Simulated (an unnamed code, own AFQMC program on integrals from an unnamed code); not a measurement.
# ZrCH3+ (triplet): AFQMC on the coupled-cluster ladder, def2-SVP

How near does AFQMC come to the top of the ladder for ZrCH3+ (triplet)?

Program: unnamed code, Gaussian basis, and an in-house AFQMC program on its integrals; all values are calculated. Level of theory: def2-SVP, frozen cores. These are calculated values, not measurements.

The runs, in order: PBE (unrestricted); CCSD(T) on UHF; r2SCAN (unrestricted); PBE0 (unrestricted); B3LYP (unrestricted); CCSDT(Q) on UHF; wB97M-V (unrestricted); B2PLYP (unrestricted); Phaseless AFQMC, CISD trial on UHF.

1 further run of the same task is left out (it didn't finish).

### 1 The geometry

The geometry is a PBE0/def2-TZVP stationary point (not a proven minimum) of the parent state, kept for this charge and spin. No spin-orbit coupling is included. Elements past krypton take def2 core potentials.

5 atoms, charge 1, spin multiplicity 3.

Atoms are counted from 1 here; the program's logs count them from 0.

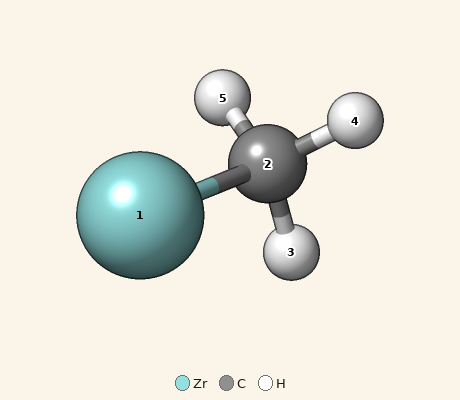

The geometry (zirconium light teal, carbon grey, hydrogen white); atoms are numbered from 1 in the order of the file.

Geometry (Å):

```xyz
5
CH3Zr
Zr    0.00000    0.00021    0.31608
C     0.00000    0.00318   -1.84265
H    -0.00012   -1.05119   -2.15748
H     0.89368    0.49688   -2.24593
H    -0.89357    0.49708   -2.24593
```

### 2 PBE (unrestricted)

The input, in.yaml:

```yaml
crystal:
  periodic: [false, false, false]
  atoms:
    - {symbol: Zr, position_ang: [0.000000, 0.000213, 0.316076]}
    - {symbol: C, position_ang: [0.000000, 0.003183, -1.842652]}
    - {symbol: H, position_ang: [-0.000116, -1.051188, -2.157485]}
    - {symbol: H, position_ang: [0.893681, 0.496882, -2.245935]}
    - {symbol: H, position_ang: [-0.893571, 0.497079, -2.245935]}
basis:
  gaussian: {orbitals: def2-SVP}
total_charge: 1
magnetization: {spin_polarized: true, initial_magnetization: 2}
hamiltonian: {xc: {name: PBE}}
output: {orbitals: {seedname: orbitals}}
```

The run is started by

```bash
$ dft run in.yaml --threads 1 --pin off --events-out ev --progress --plain --max-ram 5120MiB --backend cpu
```

Log:

```text
Functional definition: PBE
  name "PBE"
  cite "Perdew, Burke & Ernzerhof, Phys. Rev. Lett. 77, 3865 (1996) doi:10.1103/PhysRevLett.77.3865"
  parent pbe
  parameter kappa = 0.804
  parameter beta = 0.06672455060314922
  exchange = pbe_x(kappa = kappa, mu = beta*pi^2/3)
  correlation = pbe_c(beta = beta)
610 factors; their error is unknown
mean field evaluation 1: about -2330.1272 eV, gradient 6.6e1 eV
mean field evaluation 2: about -2112.3351 eV, gradient 1.4e2 eV
mean field evaluation 4: about -2345.3669 eV, gradient 3.6e1 eV
mean field evaluation 8: about -2354.1483 eV, gradient 2.9e-1 eV
mean field evaluation 16: about -2354.1246 eV, gradient 5.2e-3 eV
mean field evaluation 32: about -2353.4456 eV, gradient 5.2e0 eV
mean field evaluation 64: about -2353.4874 eV, gradient 3.3e-5 eV
mean field evaluation 96: about -2353.5569 eV, gradient 6.1e-1 eV
mean field evaluation 128: about -2354.1243 eV, gradient 1.0e-2 eV
mean field evaluation 160: about -2354.1423 eV, gradient 8.5e-2 eV
mean field -2354.12457346 eV, -86.5124823918 hartree, gradient 8.2e-6 eV, S^2 2.003388; 10 other end points of the search recorded, 0 dependent functions left out
reference -2354.12462130 eV, -86.5124841498 hartree; 11, 9 occupied and 49, 51 virtual orbitals, 610 factors
Total energy: -2354.12462130 eV, -86.5124841498 hartree
```

Run time: 23 s. Hardware: 1 thread of AMD EPYC 7R13 (Zen 3), shared host; peak memory 1.6 GiB.

From the report: ⟨S²⟩ of the determinant 2.003 (pure triplet: 2.00).

### 3 CCSD(T) on UHF

Edit in.yaml of step 2 so:

```diff
@@ -12,3 +12,2 @@
 magnetization: {spin_polarized: true, initial_magnetization: 2}
-hamiltonian: {xc: {name: PBE}}
-output: {orbitals: {seedname: orbitals}}
+correlation: {method: ccsd_t, electrons: outside_noble_gas, hamiltonian_folder: ham}
```

The run is started by

```bash
$ dft run in.yaml --threads 1 --pin off --events-out ev --progress --plain --max-ram 15360MiB --backend cuda --devices 0, --max-vram 18GiB
```

Log:

```text
Functional definition: HF
  name "HF"
  cite "Fock, Z. Phys. 61, 126 (1930) doi:10.1007/BF01340294"
  parent pbe
  exchange = exact_x
  correlation = 0
634 factors; integrals over basis functions are off by at most 1.1e-3 eV
mean field evaluation 1: about -2324.8135 eV, gradient 4.0e1 eV
mean field evaluation 2: about -2324.8177 eV, gradient 4.0e1 eV
mean field evaluation 4: about -2334.2649 eV, gradient 3.4e0 eV
mean field evaluation 8: about -2334.6423 eV, gradient 8.4e-1 eV
mean field evaluation 16: about -2335.2935 eV, gradient 4.7e-3 eV
mean field evaluation 32: about -2334.4563 eV, gradient 1.4e0 eV
mean field evaluation 64: about -2334.9725 eV, gradient 5.1e-1 eV
mean field evaluation 96: about -2335.2923 eV, gradient 2.0e-6 eV
mean field evaluation 128: about -2335.2920 eV, gradient 5.0e-1 eV
mean field evaluation 160: about -2335.2935 eV, gradient 4.9e-5 eV
mean field evaluation 192: about -2335.2915 eV, gradient 2.0e-1 eV
mean field evaluation 224: about -2332.0472 eV, gradient 2.5e0 eV
mean field evaluation 256: about -2335.2923 eV, gradient 2.4e-3 eV
mean field evaluation 288: about -2334.6327 eV, gradient 2.0e-3 eV
mean field evaluation 320: about -2334.8034 eV, gradient 7.3e-4 eV
mean field evaluation 352: about -2334.8053 eV, gradient 1.7e-1 eV
mean field evaluation 384: about -2329.1302 eV, gradient 1.1e1 eV
mean field evaluation 416: about -2333.7120 eV, gradient 4.5e0 eV
mean field evaluation 448: about -2334.7045 eV, gradient 4.8e-3 eV
mean field evaluation 480: about -2332.8620 eV, gradient 2.4e0 eV
mean field evaluation 512: about -2333.1589 eV, gradient 5.3e0 eV
mean field evaluation 544: about -2331.7910 eV, gradient 8.9e0 eV
mean field evaluation 576: about -2332.1275 eV, gradient 3.5e0 eV
mean field evaluation 608: about -2328.5219 eV, gradient 1.0e1 eV
mean field evaluation 640: about -2331.9285 eV, gradient 6.9e-1 eV
mean field evaluation 672: about -2332.2346 eV, gradient 1.3e0 eV
mean field evaluation 704: about -2332.1664 eV, gradient 4.1e-1 eV
mean field evaluation 736: about -2332.7507 eV, gradient 4.2e-1 eV
mean field evaluation 768: about -2332.3500 eV, gradient 6.0e-2 eV
mean field evaluation 800: about -2332.3100 eV, gradient 9.9e-1 eV
mean field evaluation 832: about -2332.3197 eV, gradient 2.4e-1 eV
mean field evaluation 864: about -2331.8575 eV, gradient 1.6e-1 eV
mean field evaluation 896: about -2332.3169 eV, gradient 1.0e0 eV
mean field evaluation 928: about -2332.8897 eV, gradient 2.1e-4 eV
mean field -2335.29354556 eV, -85.8204548806 hartree, gradient 1.9e-6 eV, S^2 2.023595; 33 other end points of the search recorded, 0 dependent functions left out
determinant -2335.29354556 eV, -85.8204548806 hartree, with singles and doubles -2340.85203161 eV, -86.0247254751 hartree
determinant -2335.29230359 eV, -85.8204092390 hartree, with singles and doubles -2340.85122047 eV, -86.0246956664 hartree
determinant -2334.96104704 eV, -85.8082357854 hartree, with singles and doubles -2340.48664084 eV, -86.0112976120 hartree
determinant -2334.80342927 eV, -85.8024434389 hartree, with singles and doubles -2340.33075977 eV, -86.0055690885 hartree
determinant -2334.79432171 eV, -85.8021087425 hartree, with singles and doubles -2340.32038037 eV, -86.0051876524 hartree
determinant -2334.70453009 eV, -85.7988089613 hartree, with singles and doubles -2340.26348075 eV, -86.0030966299 hartree
determinant -2334.67915636 eV, -85.7978764939 hartree, with singles and doubles -2340.23406258 eV, -86.0020155323 hartree
determinant -2334.63273338 eV, -85.7961704807 hartree, with singles and doubles -2340.26691537 eV, -86.0032228498 hartree
determinant -2334.28072448 eV, -85.7832343923 hartree, with singles and doubles -2339.96450265 eV, -85.9921093873 hartree
determinant -2334.26143363 eV, -85.7825254665 hartree, with singles and doubles -2339.94361830 eV, -85.9913419017 hartree
determinant -2332.95930608 eV, -85.7346731619 hartree, with singles and doubles -2338.35269647 eV, -85.9328766029 hartree
determinant -2332.95697305 eV, -85.7345874245 hartree, with singles and doubles -2338.35070773 eV, -85.9328035181 hartree
determinant -2332.88970083 eV, -85.7321152162 hartree, with singles and doubles -2337.68525998 eV, -85.9083487644 hartree
determinant -2332.85536092 eV, -85.7308532477 hartree, with singles and doubles -2337.64508485 eV, -85.9068723556 hartree
determinant -2332.73712051 eV, -85.7265079926 hartree, with singles and doubles -2337.61918883 eV, -85.9059206944 hartree
determinant -2332.62111797 eV, -85.7222449780 hartree, with singles and doubles -2337.48994528 eV, -85.9011710813 hartree
determinant -2332.35407415 eV, -85.7124312985 hartree, with singles and doubles -2337.41995393 eV, -85.8985989467 hartree
determinant -2332.32272394 eV, -85.7112791997 hartree, with singles and doubles -2337.48986913 eV, -85.9011682829 hartree
determinant -2332.31798053 eV, -85.7111048827 hartree, with singles and doubles -2337.79092302 eV, -85.9122318092 hartree
determinant -2332.31534609 eV, -85.7110080687 hartree, with singles and doubles -2337.31533415 eV, -85.8947542406 hartree
determinant -2332.24295852 eV, -85.7083478746 hartree, with singles and doubles -2337.29310665 eV, -85.8939373951 hartree
determinant -2331.84760282 eV, -85.6938188206 hartree, with singles and doubles -2336.72686213 eV, -85.8731282930 hartree
determinant -2331.83118433 eV, -85.6932154522 hartree, with singles and doubles -2336.96795381 eV, -85.8819882486 hartree
determinant -2335.29354556 eV, -85.8204548806 hartree, with singles and doubles -2340.85316305 eV, -86.0247670547 hartree
determinant -2335.29230359 eV, -85.8204092390 hartree, with singles and doubles -2340.85232426 eV, -86.0247362298 hartree
determinant -2334.96104704 eV, -85.8082357854 hartree, with singles and doubles -2340.45212535 eV, -86.0100291911 hartree
determinant -2334.80342927 eV, -85.8024434389 hartree, with singles and doubles -2340.33729433 eV, -86.0058092290 hartree
determinant -2334.79432171 eV, -85.8021087425 hartree, with singles and doubles -2340.32553283 eV, -86.0053770018 hartree
5 core orbitals not correlated: weight in the atoms' cores, before any rotation towards them, 0.996 or more for the frozen orbitals, at most 0.002 for the correlated occupied ones
reference -2335.29354556 eV, -85.8204548806 hartree; 6, 4 occupied and 49, 51 virtual orbitals, 634 factors
second order -4.97422321 eV of doubles, -0.00000000 eV of singles
cycle   1  -5.55961671 eV  change    7.7e-7 eV  update   4.0e-6
perturbative correction -0.17748952 eV, -0.0065226195 hartree
Total energy: -2341.03065179 eV, -86.0312896457 hartree
```

Run time: 54 s. Hardware: 1 × NVIDIA H100 80GB HBM3 with 1 thread of AMD EPYC 7R13 (Zen 3), shared host; peak host memory 1.6 GiB.

From the report: ⟨S²⟩ of the determinant 2.024 (pure triplet: 2.00); correlation -5.7371 eV; T1 0.019; largest double amplitude 0.03.

This run also writes the integrals to the folder ham.

### 4 r2SCAN (unrestricted)

Edit in.yaml of step 3 so:

```diff
@@ -12,2 +12,2 @@
 magnetization: {spin_polarized: true, initial_magnetization: 2}
-correlation: {method: ccsd_t, electrons: outside_noble_gas, hamiltonian_folder: ham}
+hamiltonian: {xc: {name: r2SCAN}}
```

The run is started by

```bash
$ dft run in.yaml --threads 1 --pin off --events-out ev --progress --plain --max-ram 5120MiB --backend cpu
```

Log:

```text
Functional definition: r2SCAN
  name "r2SCAN"
  cite "Furness, Kaplan, Ning, Perdew & Sun, J. Phys. Chem. Lett. 11, 8208 (2020) doi:10.1021/acs.jpclett.0c02405"
  cite "Furness, Kaplan, Ning, Perdew & Sun, J. Phys. Chem. Lett. 11, 9248 (2020) doi:10.1021/acs.jpclett.0c03077"
  parent r2scan
  parameter k0 = 0.174
  parameter k1 = 0.065
  parameter a1 = 4.9479
  exchange = r2scan_x(k0 = k0, k1 = k1, a1 = a1)
  correlation = r2scan_c
610 factors; their error is unknown
mean field evaluation 1: about -2334.5108 eV, gradient 6.1e1 eV
mean field evaluation 2: about -2138.3448 eV, gradient 1.2e2 eV
mean field evaluation 4: about -2353.8589 eV, gradient 9.8e0 eV
mean field evaluation 8: about -2355.0960 eV, gradient 9.5e-1 eV
mean field evaluation 16: about -2355.4176 eV, gradient 5.3e-2 eV
mean field evaluation 32: about -2355.4193 eV, gradient 7.0e-2 eV
mean field evaluation 64: about -2355.4175 eV, gradient 3.5e-4 eV
mean field evaluation 96: about -2354.7726 eV, gradient 5.4e-4 eV
mean field evaluation 128: about -2355.4175 eV, gradient 2.0e-2 eV
mean field evaluation 160: about -2355.4175 eV, gradient 2.4e-3 eV
mean field evaluation 192: about -2355.4329 eV, gradient 1.4e-1 eV
mean field evaluation 224: about -2354.7505 eV, gradient 5.3e-1 eV
mean field -2355.41758886 eV, -86.5599998311 hartree, gradient 7.8e-6 eV, S^2 2.005583; 18 other end points of the search recorded, 0 dependent functions left out
reference -2355.41760859 eV, -86.5600005563 hartree; 11, 9 occupied and 49, 51 virtual orbitals, 610 factors
Total energy: -2355.41760859 eV, -86.5600005563 hartree
```

Run time: 67 s. Hardware: 1 thread of AMD EPYC 7R13 (Zen 3), shared host; peak memory 1.6 GiB.

From the report: ⟨S²⟩ of the determinant 2.006 (pure triplet: 2.00).

### 5 PBE0 (unrestricted)

Edit in.yaml of step 4 so:

```diff
@@ -12,2 +12,3 @@
 magnetization: {spin_polarized: true, initial_magnetization: 2}
-hamiltonian: {xc: {name: r2SCAN}}
+hamiltonian: {xc: {name: PBE0}}
+output: {orbitals: {seedname: orbitals}}
```

Launched as before.

Log:

```text
Functional definition: PBE0
  name "PBE0"
  cite "Adamo & Barone, J. Chem. Phys. 110, 6158 (1999) doi:10.1063/1.478522"
  cite "Perdew, Burke & Ernzerhof, Phys. Rev. Lett. 77, 3865 (1996) doi:10.1103/PhysRevLett.77.3865"
  parent pbe
  parameter a = 0.25
  parameter kappa = 0.804
  parameter beta = 0.06672455060314922
  exchange = (1 - a)*pbe_x(kappa = kappa, mu = beta*pi^2/3) + a*exact_x
  correlation = pbe_c(beta = beta)
685 factors; their error is unknown
mean field evaluation 1: about -2335.6720 eV, gradient 5.7e1 eV
mean field evaluation 2: about -2138.8190 eV, gradient 1.3e2 eV
mean field evaluation 4: about -2352.8589 eV, gradient 6.3e0 eV
mean field evaluation 8: about -2353.4837 eV, gradient 1.0e0 eV
mean field evaluation 16: about -2353.8541 eV, gradient 1.8e-4 eV
mean field evaluation 32: about -2353.6128 eV, gradient 2.8e0 eV
mean field -2353.85409956 eV, -86.5025426592 hartree, gradient 3.8e-6 eV, S^2 2.004923; 4 other end points of the search recorded, 0 dependent functions left out
reference -2353.85413494 eV, -86.5025439593 hartree; 11, 9 occupied and 49, 51 virtual orbitals, 685 factors
Total energy: -2353.85413494 eV, -86.5025439593 hartree
```

Wall time 7 s (1 thread of AMD EPYC 7R13 (Zen 3), shared host); peak memory 1.6 GiB.

From the report: ⟨S²⟩ of the determinant 2.005 (pure triplet: 2.00).

### 6 B3LYP (unrestricted)

Edit in.yaml of step 5 so:

```diff
@@ -12,3 +12,2 @@
 magnetization: {spin_polarized: true, initial_magnetization: 2}
-hamiltonian: {xc: {name: PBE0}}
-output: {orbitals: {seedname: orbitals}}
+hamiltonian: {xc: {name: B3LYP}}
```

The command is unchanged.

Log:

```text
Functional definition: B3LYP
  name "B3LYP"
  cite "Stephens, Devlin, Chabalowski & Frisch, J. Phys. Chem. 98, 11623 (1994) doi:10.1021/j100096a001"
  cite "Becke, Phys. Rev. A 38, 3098 (1988) doi:10.1103/PhysRevA.38.3098"
  cite "Lee, Yang & Parr, Phys. Rev. B 37, 785 (1988) doi:10.1103/PhysRevB.37.785"
  cite "Vosko, Wilk & Nusair, Can. J. Phys. 58, 1200 (1980) doi:10.1139/p80-159"
  parameter a0 = 0.2
  parameter ax = 0.72
  parameter ac = 0.81
  exchange = (1 - a0 - ax)*slater_x + ax*b88_x + a0*exact_x
  correlation = (1 - ac)*vwn_rpa_c + ac*lyp_c
654 factors; their error is unknown
mean field evaluation 1: about -2335.4585 eV, gradient 6.1e1 eV
mean field evaluation 2: about -2146.4641 eV, gradient 1.1e2 eV
mean field evaluation 4: about -2354.4813 eV, gradient 9.7e0 eV
mean field evaluation 8: about -2355.6850 eV, gradient 8.2e-1 eV
mean field evaluation 16: about -2355.9751 eV, gradient 2.1e0 eV
mean field evaluation 32: about -2356.0517 eV, gradient 1.5e-2 eV
mean field -2356.05177564 eV, -86.5833057656 hartree, gradient 9.9e-6 eV, S^2 2.002953; 5 other end points of the search recorded, 0 dependent functions left out
reference -2356.05199447 eV, -86.5833138074 hartree; 11, 9 occupied and 49, 51 virtual orbitals, 654 factors
Total energy: -2356.05199447 eV, -86.5833138074 hartree
```

It took 6.5 s on 1 thread of AMD EPYC 7R13 (Zen 3), shared host; peak memory 1.6 GiB.

From the report: ⟨S²⟩ of the determinant 2.003 (pure triplet: 2.00).

(Part 1 of 2 ends here.)
